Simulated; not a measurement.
# CsTlH4: what a guessed cell relaxes into, part 2 of 2

Aim: relax a trial structure of CsTlH4 and see where it ends.

DFT PBE, scalar-relativistic, plane waves, PAW. The steps go on from the part before.

## 3. Final relaxation

input.yaml reads:

```yaml
crystal:
  lattice:
    - [0.0, 3.83865514, 3.83865514]
    - [3.83865514, 0.0, 3.83865514]
    - [3.83865514, 3.83865514, 0.0]
  atoms:
    - { symbol: Cs, position: [0.75, 0.75, 0.75] }
    - { symbol: Tl, position: [0.0, 0.0, 0.0] }
    - { symbol: H, position: [0.87508503, 0.37497166, 0.37497166] }
    - { symbol: H, position: [0.37497166, 0.37497166, 0.37497166] }
    - { symbol: H, position: [0.37497166, 0.87508503, 0.37497166] }
    - { symbol: H, position: [0.37497166, 0.37497166, 0.87508503] }
basis:
  ecutwfc: 420
kpoints:
  mp_grid: { grid: [8, 8, 8] }
hamiltonian:
  xc: pbe
scf:
  occupations: { method: gaussian, width: 0.1 }
output:
  forces: true
  stress: true
  eigenvalues: true
  write_density: true
  write_potential: true
  elf: true
  volumetric_format: npy
relax:
  adjacent_minimum: "off"
  f_tol: 0.01
  max_steps: 80
  cell: { stress_tol: 0.05 }
```

Started as:

```bash
dft run input.yaml --threads 1 --pin off --max-ram 2048MiB --backend cpu --events-out ev --progress --plain --runs-dir out
```

What it wrote:

```text
Warning: RAYON_NUM_THREADS=1 ignored (pool sized by the plan → 1); use --threads N
Engine: dft, aarch64-unknown-linux-gnu
Pseudopotentials: kind: paw
Pseudopotential: Cs, paw, valence charge 9, recommended cutoff 420 eV (normal), Cs.paw
Pseudopotential: Tl, paw, valence charge 13, recommended cutoff 420 eV (normal), Tl.paw
Pseudopotential: H, paw, valence charge 1, recommended cutoff 420 eV (normal), H.paw
Functional definition: PBE
  parameter kappa = 0.804
  parameter beta = 0.06672455060314922
  exchange = pbe_x(kappa = kappa, mu = beta*pi^2/3)
  correlation = pbe_c(beta = beta)
Crystal: 6 atoms, lattice volume = 113.127 Å³
Basis set: ecut = 420 eV, 2229 PW (Γ), exchange–correlation on 80×80×80 points (8 copies of the dense FFT grid, shifted against one another)
Bands: 19, of which v1, the nominal top of the filled ones, is band 13 counted from 1 (12 counted from 0)
Symmetry: 24 space group operations
Space group: F-43m (ITA 216), of the structure as read, at distance tolerance 4.8e-5 Å
k-points: 29 of 512 (time reversal used)
Non-local potential: Cs, projectors of the file, l = 0: 3, l = 1: 2, l = 2: 2, l = 3: 2
Non-local potential: Tl, projectors of the file, l = 0: 2, l = 1: 2, l = 2: 2, l = 3: 1
Non-local potential: H, projectors of the file, l = 0: 2, l = 1: 1
PAW form: soft (Blöchl's): semilocal exchange-correlation on the pseudo side does not see the compensation charge
PAW one-centre angular grid: Cs, 194 points (default); XC on 64 Gauss nodes
PAW one-centre angular grid: Tl, 590 points (default); XC on 64 Gauss nodes
PAW one-centre angular grid: H, 110 points (default); XC on 64 Gauss nodes
Initial density: superposition of atomic densities (neutral atoms: chi_scale 0, normalization atom), corrected by the library's trained network
Initial wavefunctions: pseudopotential atomic-orbital guess
Functional: x = pbe(κ = 0.804, μ = 0.2195149727645171), c = pbe(β = 0.06672455060314922)
SCF iter   1: F=—  HF=-17171.984610 eV  |F-HF|=—  |Δ(HF+E_count)|=         —  Δρ=2.54e-3  dr2=7.54e-3  ethr=1.77e-3  ⟨swp⟩=7.3  Hψ=3094  notcnv=0  defer=3
preconditioner: auto → Kerker (q_TF=auto, 2.135 Å⁻¹)  [metal: Δε(μ)=0.009 eV  Ē_g=11.313 eV  σ=0.100 eV  W_gap=0.05  n_scr=14 (ndim 8)  ℏωp=17.1 eV  f_vac=0.000  D(μ)=7.42/eV (n_scr^D=64)]
SCF iter   2: F=—  HF=-17171.984773 eV  |F-HF|=—  |Δ(HF+E_count)|=   1.63e-4  Δρ=1.27e-3  dr2=2.26e-3  ethr=2.90e-5  ⟨swp⟩=2.3  Hψ=1137  notcnv=0  defer=3
SCF iter   3: F=—  HF=-17171.984811 eV  |F-HF|=—  |Δ(HF+E_count)|=   3.76e-5  Δρ=2.57e-4  dr2=1.68e-4  ethr=8.71e-6  ⟨swp⟩=3.0  Hψ=947  notcnv=0  defer=3
SCF iter   4: F=—  HF=-17171.984800 eV  |F-HF|=—  |Δ(HF+E_count)|=   1.09e-5  Δρ=1.05e-4  dr2=2.13e-5  ethr=6.46e-7  ⟨swp⟩=2.5  Hψ=826  notcnv=0  defer=3
SCF iter   5: F=—  HF=-17171.984803 eV  |F-HF|=—  |Δ(HF+E_count)|=   3.57e-6  Δρ=2.74e-5  dr2=1.02e-6  ethr=8.21e-8  ⟨swp⟩=2.2  Hψ=838  notcnv=0  defer=3
SCF iter   6: F=-17171.984804 eV  HF=-17171.984804 eV  |F-HF|=1.18e-8  |Δ(HF+E_count)|=   5.87e-8  Δρ=5.67e-6  dr2=4.89e-8  ethr=3.85e-10  ⟨swp⟩=11.1  Hψ=4361  notcnv=0
SCF 1 converged in 6 iterations: F = -17171.984804 eV  dr2 = 4.89e-8
relax step   1: F+E_penalty+E_count = -17171.98480352 eV  Δ(F+E_penalty+E_count) = +0.000e0 eV  max|allowed force component| = 1.612e-2 eV/Å  Δτ_max = 0.0000 Å  P = -0.489 GPa  Ω = 113.127 Å³  (6 SCF iters, dr2 threshold 1.00e-7 eV, accepted)
Crystal: 6 atoms, lattice volume = 110.860 Å³
Basis set: ecut = 420 eV, 2109 PW (Γ), exchange–correlation on 80×80×80 points (8 copies of the dense FFT grid, shifted against one another)
Initial density: handed on by an earlier stage of this run
Initial wavefunctions: those handed on with the density
iter 1 solved again at ethr=8.94e-7 eV; its pass at ethr=3.10e-3 eV (dr2=2.32e-4 eV) is discarded
SCF iter   1: F=—  HF=-17171.991702 eV  |F-HF|=—  |Δ(HF+E_count)|=         —  Δρ=3.88e-4  dr2=2.32e-4  ethr=8.94e-7  ⟨swp⟩=3.0  Hψ=3533  notcnv=0
preconditioner: auto → Kerker (q_TF=auto, 2.143 Å⁻¹)  [metal: Δε(μ)=0.021 eV  Ē_g=11.319 eV  σ=0.100 eV  W_gap=0.12  n_scr=14 (ndim 8)  ℏωp=17.3 eV  f_vac=0.000  D(μ)=7.04/eV (n_scr^D=64)]
SCF iter   2: F=—  HF=-17171.991651 eV  |F-HF|=—  |Δ(HF+E_count)|=   5.04e-5  Δρ=2.00e-4  dr2=7.34e-5  ethr=8.94e-7  ⟨swp⟩=2.0  Hψ=809  notcnv=0
SCF iter   3: F=—  HF=-17171.991631 eV  |F-HF|=—  |Δ(HF+E_count)|=   2.04e-5  Δρ=3.86e-5  dr2=3.69e-6  ethr=2.82e-7  ⟨swp⟩=2.6  Hψ=921  notcnv=0
iter 4 did not close the SCF: its close was put off for the readings that it lacked (scf_convergence_deferred on its scf_iter line)
SCF iter   4: F=-17171.991630 eV  HF=-17171.991630 eV  |F-HF|=6.04e-9  |Δ(HF+E_count)|=   8.75e-7  Δρ=1.20e-5  dr2=2.22e-7  ethr=1.42e-8  ⟨swp⟩=2.2  Hψ=899  notcnv=0
iter 5 did not close the SCF: its close was put off for the readings that it lacked (scf_convergence_deferred on its scf_iter line)
SCF iter   5: F=-17171.991630 eV  HF=-17171.991630 eV  |F-HF|=8.88e-10  |Δ(HF+E_count)|=   1.86e-8  Δρ=2.52e-6  dr2=1.41e-8  ethr=8.54e-10  ⟨swp⟩=2.0  Hψ=670  notcnv=0
SCF iter   6: F=-17171.991630 eV  HF=-17171.991630 eV  |F-HF|=9.82e-11  |Δ(HF+E_count)|=   2.72e-9  Δρ=7.18e-7  dr2=1.28e-9  ethr=5.43e-11  ⟨swp⟩=5.0  Hψ=3071  notcnv=0
SCF 2 converged in 6 iterations: F = -17171.991630 eV  dr2 = 1.28e-9
relax step   2: F+E_penalty+E_count = -17171.99162995 eV  Δ(F+E_penalty+E_count) = -6.826e-3 eV  max|allowed force component| = 1.569e-2 eV/Å  Δτ_max = 0.0109 Å  P = -0.148 GPa  Ω = 110.860 Å³  energy of the carried Pulay correction = +1.075e-3 eV  (6 SCF iters, dr2 threshold 5.99e-7 eV, accepted)
Crystal: 6 atoms, lattice volume = 109.457 Å³
iter 1 solved again at ethr=2.20e-6 eV; its pass at ethr=3.10e-3 eV (dr2=5.71e-4 eV) is discarded
SCF iter   1: F=—  HF=-17171.998084 eV  |F-HF|=—  |Δ(HF+E_count)|=         —  Δρ=5.53e-4  dr2=5.97e-4  ethr=2.20e-6  ⟨swp⟩=2.0  Hψ=3357  notcnv=0
preconditioner: auto → Kerker (q_TF=auto, 2.147 Å⁻¹)  [metal: Δε(μ)=0.026 eV  Ē_g=11.354 eV  σ=0.100 eV  W_gap=0.14  n_scr=14 (ndim 8)  ℏωp=17.4 eV  f_vac=0.000  D(μ)=6.58/eV (n_scr^D=58)]
SCF iter   2: F=—  HF=-17171.998038 eV  |F-HF|=—  |Δ(HF+E_count)|=   4.58e-5  Δρ=3.48e-4  dr2=3.11e-4  ethr=2.20e-6  ⟨swp⟩=1.0  Hψ=551  notcnv=0
SCF iter   3: F=—  HF=-17171.997959 eV  |F-HF|=—  |Δ(HF+E_count)|=   7.84e-5  Δρ=8.63e-5  dr2=1.95e-5  ethr=1.19e-6  ⟨swp⟩=2.0  Hψ=645  notcnv=0
SCF iter   4: F=—  HF=-17171.997962 eV  |F-HF|=—  |Δ(HF+E_count)|=   2.56e-6  Δρ=3.33e-5  dr2=1.51e-6  ethr=7.49e-8  ⟨swp⟩=2.0  Hψ=654  notcnv=0
iter 5 did not close the SCF: its close was put off for the readings that it lacked (scf_convergence_deferred on its scf_iter line)
SCF iter   5: F=-17171.997963 eV  HF=-17171.997963 eV  |F-HF|=2.56e-8  |Δ(HF+E_count)|=   8.16e-7  Δρ=5.38e-6  dr2=3.42e-8  ethr=5.80e-9  ⟨swp⟩=2.0  Hψ=702  notcnv=0
SCF iter   6: F=-17171.997963 eV  HF=-17171.997963 eV  |F-HF|=1.53e-10  |Δ(HF+E_count)|=   3.31e-8  Δρ=1.08e-6  dr2=2.17e-9  ethr=1.31e-10  ⟨swp⟩=5.3  Hψ=3146  notcnv=0
SCF 3 converged in 6 iterations: F = -17171.997963 eV  dr2 = 2.17e-9
relax step   3: F+E_penalty+E_count = -17171.99796283 eV  Δ(F+E_penalty+E_count) = -6.333e-3 eV  max|allowed force component| = 1.542e-2 eV/Å  Δτ_max = 0.0508 Å  P = +0.100 GPa  Ω = 109.457 Å³  energy of the carried Pulay correction = +1.752e-3 eV  (6 SCF iters, dr2 threshold 5.45e-8 eV, accepted)
[... 12 lines left out ...]
relax step   4: F+E_penalty+E_count = -17172.01605468 eV  Δ(F+E_penalty+E_count) = -1.809e-2 eV  max|allowed force component| = 1.396e-2 eV/Å  Δτ_max = 0.1951 Å  P = +0.452 GPa  Ω = 107.970 Å³  energy of the carried Pulay correction = +2.478e-3 eV  (7 SCF iters, dr2 threshold 2.49e-8 eV, accepted)
[... 10 lines left out ...]
relax step   5: F+E_penalty+E_count = -17172.03531702 eV  Δ(F+E_penalty+E_count) = -1.926e-2 eV  max|allowed force component| = 1.062e-2 eV/Å  Δτ_max = 0.1919 Å  P = +0.419 GPa  Ω = 109.146 Å³  energy of the carried Pulay correction = +1.902e-3 eV  (6 SCF iters, dr2 threshold 5.12e-7 eV, accepted)
[... 12 lines left out ...]
relax step   6: F+E_penalty+E_count = -17172.03630390 eV  Δ(F+E_penalty+E_count) = -9.869e-4 eV  max|allowed force component| = 3.567e-2 eV/Å  Δτ_max = 0.1950 Å  P = +0.429 GPa  Ω = 112.056 Å³  energy of the carried Pulay correction = +5.053e-4 eV  (7 SCF iters, dr2 threshold 4.40e-7 eV, accepted)
[... 10 lines left out ...]
relax step   7: F+E_penalty+E_count = -17172.03363179 eV  Δ(F+E_penalty+E_count) = +2.672e-3 eV  max|allowed force component| = 1.650e-2 eV/Å  Δτ_max = 0.1246 Å  P = -0.587 GPa  Ω = 116.105 Å³  energy of the carried Pulay correction = -1.380e-3 eV  (6 SCF iters, dr2 threshold 4.60e-7 eV, rejected (line search))
[... 13 lines left out ...]
relax step   8: F+E_penalty+E_count = -17172.04438912 eV  Δ(F+E_penalty+E_count) = -8.085e-3 eV  max|allowed force component| = 1.855e-3 eV/Å  Δτ_max = 0.0619 Å  P = +0.014 GPa  Ω = 113.136 Å³  energy of the carried Pulay correction = -4.141e-6 eV  (9 SCF iters, accepted)
Initial wavefunctions: pseudopotential atomic-orbital guess (no wavefunctions were taken with the density)
iter 1 solved again at ethr=1.18e-6 eV; its pass at ethr=3.10e-3 eV (dr2=3.06e-4 eV) is discarded
SCF iter   1: F=—  HF=-17172.044388 eV  |F-HF|=—  |Δ(HF+E_count)|=         —  Δρ=2.74e-7  dr2=4.78e-11  ethr=1.18e-6  ⟨swp⟩=3.4  Hψ=4460  notcnv=0
eigensolver tolerance schedule: the retry pair's looser diagonalisation over-reported the residual by 6392286.47 of it (diagonalisation noise at an unbounded share of the residual, at the tolerance the schedule requests for it); recorded, not acted on — ethr = c·dr2/N_el stays at c = 1.0e-1
preconditioner: auto → Kerker (q_TF=auto, 2.135 Å⁻¹)  [metal: Δε(μ)=0.021 eV  Ē_g=11.313 eV  σ=0.100 eV  W_gap=0.12  n_scr=14 (ndim 8)  ℏωp=17.1 eV  f_vac=0.000  D(μ)=3.50/eV (n_scr^D=26)]
SCF iter   2: F=—  HF=-17172.044389 eV  |F-HF|=—  |Δ(HF+E_count)|=   8.49e-7  Δρ=1.36e-7  dr2=1.10e-11  ethr=1.00e-12  ⟨swp⟩=4.0  Hψ=1529  notcnv=0
iter 3 did not close the SCF: its close was put off for the readings that it lacked (scf_convergence_deferred on its scf_iter line)
SCF iter   3: F=-17172.044389 eV  HF=-17172.044389 eV  |F-HF|=0.00e0  |Δ(HF+E_count)|=  7.28e-12  Δρ=8.90e-8  dr2=5.35e-12  ethr=1.00e-12  ⟨swp⟩=1.0  Hψ=551  notcnv=0
iter 4 did not close the SCF: its close was put off for the readings that it lacked (scf_convergence_deferred on its scf_iter line)
SCF iter   4: F=-17172.044389 eV  HF=-17172.044389 eV  |F-HF|=3.64e-12  |Δ(HF+E_count)|=    0.00e0  Δρ=1.27e-8  dr2=3.69e-13  ethr=1.00e-12  ⟨swp⟩=1.0  Hψ=551  notcnv=0
iter 5 did not close the SCF: its close was put off for the readings that it lacked (scf_convergence_deferred on its scf_iter line)
SCF iter   5: F=-17172.044389 eV  HF=-17172.044389 eV  |F-HF|=0.00e0  |Δ(HF+E_count)|=  3.64e-12  Δρ=1.49e-8  dr2=9.18e-14  ethr=1.00e-12  ⟨swp⟩=1.0  Hψ=551  notcnv=0
iter 6 did not close the SCF: its close was put off for the readings that it lacked (scf_convergence_deferred on its scf_iter line)
SCF iter   6: F=-17172.044389 eV  HF=-17172.044389 eV  |F-HF|=7.28e-12  |Δ(HF+E_count)|=  3.64e-12  Δρ=7.21e-9  dr2=2.63e-14  ethr=1.00e-12  ⟨swp⟩=1.0  Hψ=551  notcnv=0
SCF iter   7: F=-17172.044389 eV  HF=-17172.044389 eV  |F-HF|=3.64e-12  |Δ(HF+E_count)|=  3.64e-12  Δρ=4.76e-9  dr2=1.06e-14  ethr=1.00e-12  ⟨swp⟩=2.0  Hψ=1592  notcnv=0
SCF 9 converged in 7 iterations: F = -17172.044389 eV  dr2 = 1.06e-14
relax step   9: F+E_penalty+E_count = -17172.04438912 eV  Δ(F+E_penalty+E_count) = -3.638e-12 eV  max|allowed force component| = 1.855e-3 eV/Å  Δτ_max = 0.0000 Å  P = +0.004 GPa  Ω = 113.136 Å³  stress off target by 3.74e-3 GPa  SCF on the basis re-selected at this cell (its energy is not comparable with the rows above)  (7 SCF iters)
basis re-selected at this cell: Δ(F+E_penalty+E_count) = -3.638e-12 eV, ΔP = -0.011 GPa vs the last step (what re-selecting the basis moved, of the pressure what is left beyond the Pulay correction that the steps carried, after the strain that the cell walked since its last selection, with what the two solves' SCF thresholds leave and, on support functions, any second-order correction that the steps lacked; it is no measure of the basis error at this ecutwfc). This SCF's stress stands 3.74e-3 GPa from its target on what of the cell is left free (relax.cell.stress_tol is 5.00e-2 GPa) and its largest allowed force component is 1.85e-3 eV/Å (relax.f_tol is 1.00e-2 eV/Å): within both
SCF converged after 7 iterations
Free energy (F): -17172.044389 eV
Harris-Foulkes:  -17172.044389 eV  (|F-HF|=3.64e-12)
Internal energy: -17172.026888 eV  (E = F + TS)
E sigma→0 (E₀):  -17172.035639 eV
Entropy (-TS):   -0.017501 eV (-2.917 meV/atom)
Fermi energy:    4.163446 eV
--- Per-component energies (eV) ---
  E_band       = -124.637501
  E_kinetic    = 520.954572
  E_local      = -1549.662469  (includes V_loc(G=0)·N_el)
  E_nonlocal   = 352.343193
  E_hartree    = 577.114458
  E_xc         = -436.872103
  E_vxc        = -309.570848  (∫ρ·V_xc dr)
  E_paw        = -15230.876267  (= ΣΔE_a)
  E_vpaw       = -292.927238  (= ΣTr[D̂ρ^β])
  E_aug_tail   = -0.003626  (compensation charges beyond the density's cutoff)
  E_ewald      = -1405.024647
  E_smearing   = -0.017501  (= −TS)
  E_closure    = 0.000000  (closes the sum)
  Σ components = -17172.044389   (vs F -17172.044389, Δ=0.00e0)
--- Forces (eV/Å), atoms counted from 1 ---
  atom   1  Cs     0.00000000     0.00000000    -0.00000000
  atom   2  Tl     0.00000000     0.00000000     0.00000000
  atom   3  H      0.00185475    -0.00185475    -0.00185475
  atom   4  H      0.00185475     0.00185475     0.00185475
  atom   5  H     -0.00185475     0.00185475    -0.00185475
  atom   6  H     -0.00185475    -0.00185475     0.00185475
  max |Σ_I F_I| component: 4.32e-17 eV/Å
--- Stress (GPa, compression-positive) ---
        0.003742      -0.000000       0.000000
        0.000000       0.003742       0.000000
        0.000000       0.000000       0.003742
  P = ⅓ Tr σ = 0.0037 GPa (0.037 kbar)
--- Band table (eV; the first three rows and the last of 29) ---
  k-point 0: bands = ["-17.3758", "-7.4819", "-7.4819", "-7.4819", "-7.3663", "-7.3663", "-4.1305", "-4.1305", "-4.1305", "-2.8816", "0.7795", "4.5249", "4.5249", "4.5249", "5.4658", "5.4658", "5.4658", "8.9151", "8.9151"]
  k-point 1: bands = ["-17.3739", "-7.4781", "-7.4781", "-7.4709", "-7.3665", "-7.3665", "-4.3039", "-4.1420", "-4.1420", "-2.6410", "0.5983", "4.1853", "4.3984", "4.3984", "5.6185", "5.6185", "6.0880", "9.1800", "9.1800"]
  k-point 2: bands = ["-17.3692", "-7.4694", "-7.4694", "-7.4412", "-7.3667", "-7.3667", "-4.6117", "-4.1697", "-4.1697", "-2.1413", "0.1756", "3.8204", "4.1424", "4.1424", "6.0114", "6.0114", "7.1954", "9.8286", "9.8286"]
  k-point 28: bands = ["-17.3584", "-7.4436", "-7.4347", "-7.3744", "-7.3724", "-7.3662", "-4.8410", "-4.3953", "-4.3841", "-1.0445", "-0.7538", "3.3382", "3.5179", "4.7829", "6.8466", "7.4770", "7.4848", "10.2658", "10.2973"]
--- Relaxed structure (8 steps of the walk, 7 accepted, 1 SCFs on fresh bases) ---
  F+E_penalty+E_count = -17172.04438912 eV   max|allowed force component| = 1.855e-3 eV/Å   (the final SCF, on the basis selected at the relaxed cell)
  cell:  # Å, volume = 113.1361 Å³
    - [1.3155796518134063e-33, 3.838754899550862, 3.838754899550862]
    - [3.838754899550862, 9.253044987526574e-33, 3.838754899550862]
    - [3.838754899550862, 3.838754899550862, 8.214862715743335e-33]
  atoms:
    - { symbol: Cs, position: [0.7500000000000001, 0.7500000000000001, 0.7500000000000001] }
    - { symbol: Tl, position: [-2.6421747663871462e-17, -2.5743883901938096e-17, -2.551792931462698e-17] }
    - { symbol: H, position: [1.006338422291369, 0.33122052590287726, 0.3312205259028773] }
    - { symbol: H, position: [0.33122052590287726, 0.33122052590287726, 0.33122052590287726] }
    - { symbol: H, position: [0.33122052590287726, 1.006338422291369, 0.3312205259028773] }
    - { symbol: H, position: [0.33122052590287726, 0.33122052590287726, 1.006338422291369] }
```

Run time: 68 s. Hardware: 1 thread of Arm Neoverse V1, shared host; peak memory 0.38 GiB.

Step by step:

```
step  E - E(step 1) (eV/cell)  largest force component (eV/Å)  pressure (GPa)  volume (Å³)
   1                   0.0000                          0.0161           -0.49       113.13
   2                  -0.0068                          0.0157           -0.15       110.86
   3                  -0.0132                          0.0154            0.10       109.46
   4                  -0.0313                          0.0140            0.45       107.97
   5                  -0.0505                          0.0106            0.42       109.15
   6                  -0.0515                          0.0357            0.43       112.06
   7                  -0.0488                          0.0165           -0.59       116.10
   8                  -0.0596                          0.0019            0.01       113.14
   9                  -0.0596                          0.0019            0.00       113.14
```

Step 1 is the start. Step 9 repeats the geometry before it on a plane-wave basis chosen anew for that cell, so its energy need not be comparable with the rows above. Step 7 was tried and not accepted.

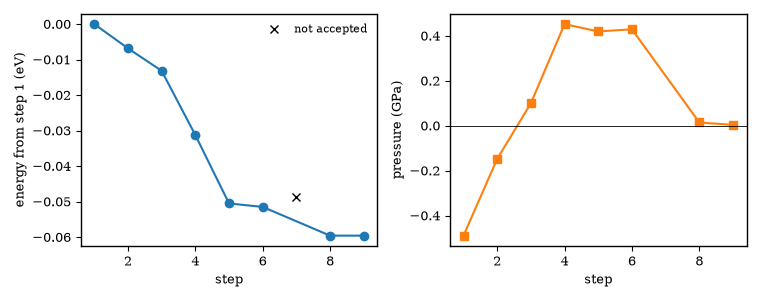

Energy and pressure along the relaxation.

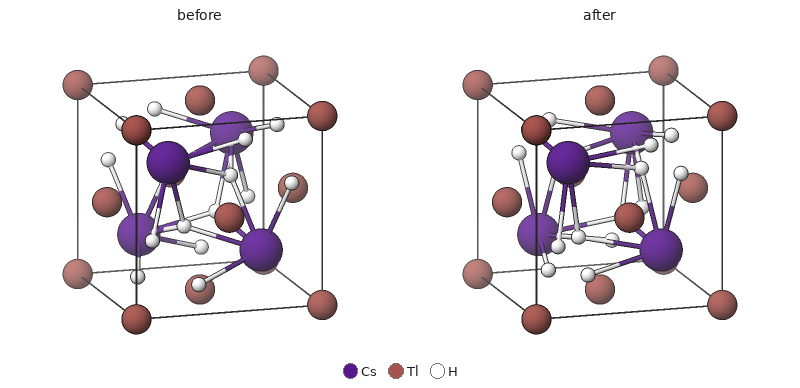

Before and after, at one scale.

Lengths and angles in the start's conventional setting:

|  | before | after | change |
| --- | --- | --- | --- |
| a (Å) | 7.677 | 7.678 | 0.0 % |
| b (Å) | 7.677 | 7.678 | 0.0 % |
| c (Å) | 7.677 | 7.678 | 0.0 % |
| volume (Å³/atom) | 18.85 | 18.86 | 0.0 % |
| shortest distance (Å) | 2.714 | 1.764 | -35.0 % |
| space group (0.01 Å) | F-43m | F-43m | same |

The run keeps the 24 symmetry operations of the start, so it could not have lowered the symmetry.

Axes a, b and c in the maps are those of this run's conventional cell (a, b, c = 7.678, 7.678, 7.678 Å).

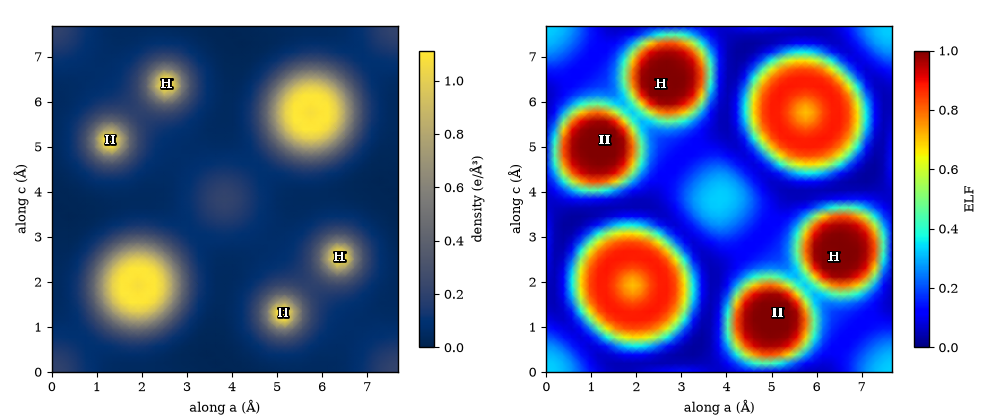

Density (left) and ELF (right) in a lattice plane of the grid's cell (edges 7.68 and 7.68 Å, at 0.169 of the third edge), which holds H. Only atoms in the plane are labelled; the density scale stops at 1.11 e/Å³. Both are smooth fields of the valence electrons: close to the nuclei they are not physical.

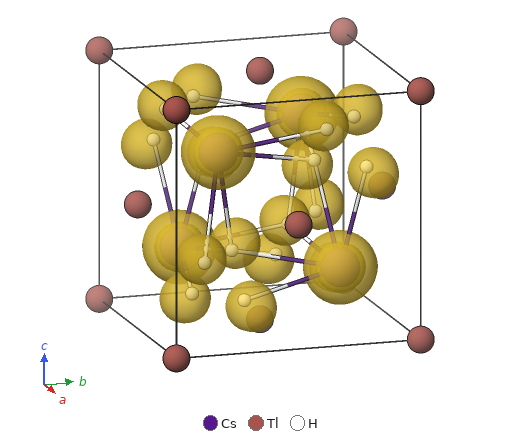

Surface of ELF = 0.85, drawn in one cell.

Outside the cores ELF peaks at 1.00 at H.

## 4. Changing settings: preconditioner kerker_dos

input.yaml, as its differences from that of step 3:

```diff
@@ -20,10 +20,7 @@
   occupations: { method: gaussian, width: 0.1 }
+  mixing: { preconditioner: kerker_dos }
 output:
   forces: true
+  eigenvalues: true
   stress: true
-  eigenvalues: true
-  write_density: true
-  write_potential: true
-  elf: true
-  volumetric_format: npy
 relax:
```

Started as:

```bash
dft run input.yaml --threads 1 --pin off --max-ram 2048MiB --backend cpu --events-out ev --progress --plain --runs-dir out
```

What it wrote, shortened:

```text
Warning: RAYON_NUM_THREADS=1 ignored (pool sized by the plan → 1); use --threads N
[...]
Pseudopotentials: kind: paw
Pseudopotential: Cs, paw, valence charge 9, recommended cutoff 420 eV (normal), Cs.paw
Pseudopotential: Tl, paw, valence charge 13, recommended cutoff 420 eV (normal), Tl.paw
Pseudopotential: H, paw, valence charge 1, recommended cutoff 420 eV (normal), H.paw
Functional definition: PBE
[...]
Crystal: 6 atoms, lattice volume = 113.127 Å³
[...]
  atoms:
    - { symbol: Cs, position: [0.7500000000000002, 0.7500000000000002, 0.7500000000000002] }
    - { symbol: Tl, position: [-2.4237519986530644e-17, -2.3220724343630607e-17, -2.6195793076560334e-17] }
    - { symbol: H, position: [1.0063716135913858, 0.33120946213620484, 0.3312094621362047] }
    - { symbol: H, position: [0.33120946213620484, 0.33120946213620484, 0.33120946213620484] }
    - { symbol: H, position: [0.33120946213620484, 1.0063716135913858, 0.3312094621362047] }
    - { symbol: H, position: [0.3312094621362048, 0.3312094621362048, 1.0063716135913858] }
```

Run time: 63 s. Hardware: 1 thread of Arm Neoverse V1, shared host; peak memory 0.38 GiB.

| run | ending | energy change | pressure (GPa) | gap (eV) | force (eV/Å) | cycles | time |
| --- | --- | --- | --- | --- | --- | --- | --- |
| step 3 | converged | 0 | 0.0 | 0.00 | 0.00 | - | 68 s |
| variant | converged | 0.0 meV/atom | 0.0 | 0.00 | 0.00 | - | 63 s |

With the changed mixing the energy agrees within 0.5 meV/atom.

## 5. Outcome

This closing draws on all 2 parts.

| quantity | value |
| --- | --- |
| symmetry at the end (tolerance 0.05 Å) | space group F-43m (No. 216) |
| conventional cell | a = 7.678 Å, b = 7.678 Å, c = 7.678 Å, α = 90.00°, β = 90.00°, γ = 90.00° |
| volume | 18.86 Å³/atom |
| energy over the elements (uncorrected; H, N, O, F and Cl as molecules) | +1.06 eV/atom |
| gap on the mesh | none (metal) |

What this shows: The space group F-43m (No. 216) is kept, at nearly the size of the first guess. The formation energy is positive, so the separate elements lie lower. No finished test with a distortion of lower symmetry is shown, so the end may be a saddle point. Spin-orbit coupling is left out for Tl.
